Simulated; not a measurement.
Atomic calculation for Ta⁸⁺

The Ta⁸⁺ ion in the configuration [Kr] 4d10 4f12 5s1 5p6 (high spin). Computed at this level: scalar-relativistic Kohn-Sham, BLYP, spin-polarised, spherical densities, finite nucleus (the in-house radial solver).

## Input
```
Z 73
configuration [Kr] 4d10 4f12 5s1 5p6
relativity scalar-relativistic
functional b88,lyp
spin polarised
nucleus finite rms 5.3507 fm
c 137.035999084
```

Energies in input and log are in hartree, lengths in bohr (the nuclear radius in fm).

Hardware: 1 CPU thread, shared host.

## Output
```
1s      1   1.0000       -2480.31702073
2s      1   1.0000        -430.45179625
2p      1   3.0000        -377.95558949
3s      1   1.0000        -102.64208935
3p      1   3.0000         -87.02268559
3d      1   5.0000         -68.76258545
4s      1   1.0000         -24.99253036
4p      1   3.0000         -19.84140702
4d      1   5.0000         -13.24141289
4f      1   7.0000          -5.89276413
5s      1   1.0000          -7.13836426
5p      1   3.0000          -5.71054298
1s      2   1.0000       -2480.31084462
2s      2   1.0000        -430.44655466
2p      2   3.0000        -377.95067929
3s      2   1.0000        -102.59314796
3p      2   3.0000         -86.97346147
3d      2   5.0000         -68.72409118
4s      2   1.0000         -24.90070101
4p      2   3.0000         -19.75142501
4d      2   5.0000         -13.15151669
4f      2   5.0000          -5.80011254
5s      2   0.0000          -7.06148876
5p      2   3.0000          -5.64418760
Etot -15583.817694833264
Ekin 17119.074642758245
Encl -38154.62635166039
Eh 5762.6970653670905
Exc -310.9630512982135
err 1.986231544313259e-09
it 15
```

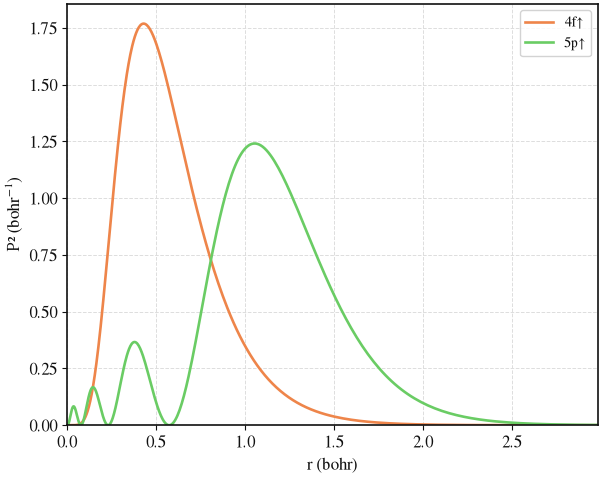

**Figure 1.** The radial probability densities P² of 4f up and 5p up. 4f up: outer maximum at 0.433 bohr, ⟨r⟩ = 0.586 bohr, 0 nodes, eigenvalue −160.4 eV; 5p up: outer maximum at 1.06 bohr, ⟨r⟩ = 1.15 bohr, 3 nodes, eigenvalue −155.4 eV.

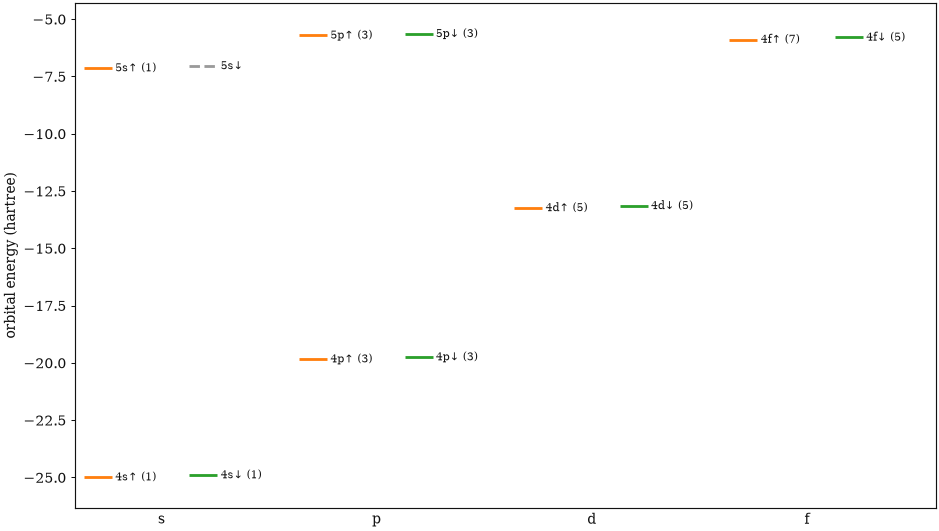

**Figure 2.** The outer levels are drawn (occupations in brackets, up spins at the left of each column and down spins at the right, empty levels dashed). The highest occupied level is 5p down at −5.64 hartree. The highest 5 occupied levels, from the top down, are 5p down (−5.64 hartree), 5p up (−5.71 hartree), 4f down (−5.80 hartree), 4f up (−5.89 hartree), 5s up (−7.14 hartree). The lowest empty level drawn is 5s down at −7.06 hartree, below the highest occupied one, so this filling isn't the aufbau one. The largest exchange splitting (down less up) among the shells drawn in both spins is that of 4f, 0.0927 hartree. The order isn't aufbau: the empty 5s down level lies under the highest occupied one.

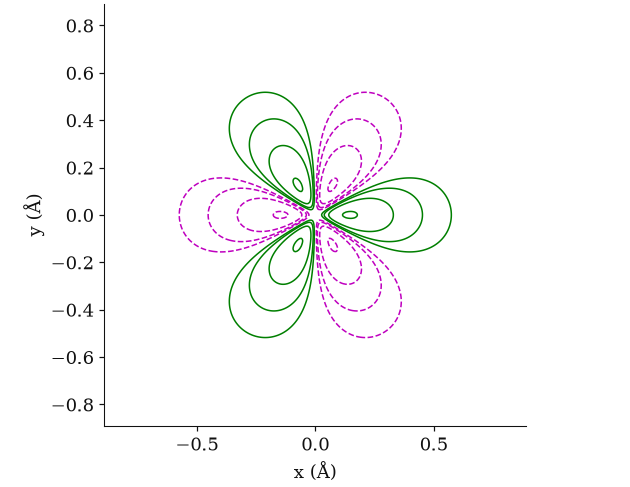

**Figure 3.** One occupied orbital of down spin is shown. In the xy plane through the nucleus, contours of ψ are drawn, solid for positive and dashed for negative values, each about twice the one before. (1 bohr = 0.529 Å.) The radial function comes from the spherical calculation and is multiplied by a real spherical harmonic; the overall sign is chosen so that the largest lobe of P(r) is positive; at the scalar-relativistic level it is the large component. It is 4f(x(x²−3y²)) of down spin. It has three nodal planes that hold the z axis and no radial node. The maximum of P² lies at 0.433 bohr, ⟨r⟩ = 0.587 bohr, 90 % of the charge lies within 0.953 bohr, and the eigenvalue is −157.8 eV, with 5 electrons in the shell for this spin.

## Results in brief

- outcome: converged
- total energy: −15583.8177 hartree
- kinetic energy: 17119.0746 hartree
- electron–nucleus energy: −38154.6264 hartree
- Hartree energy: 5762.6971 hartree
- exchange–correlation energy: −310.963051 hartree
- radius at density 0.001 e/bohr³: 2.49 bohr
- SCF iterations: 15

Cost: the run behind this took 0.23 s of wall time on one thread (processor not recorded).
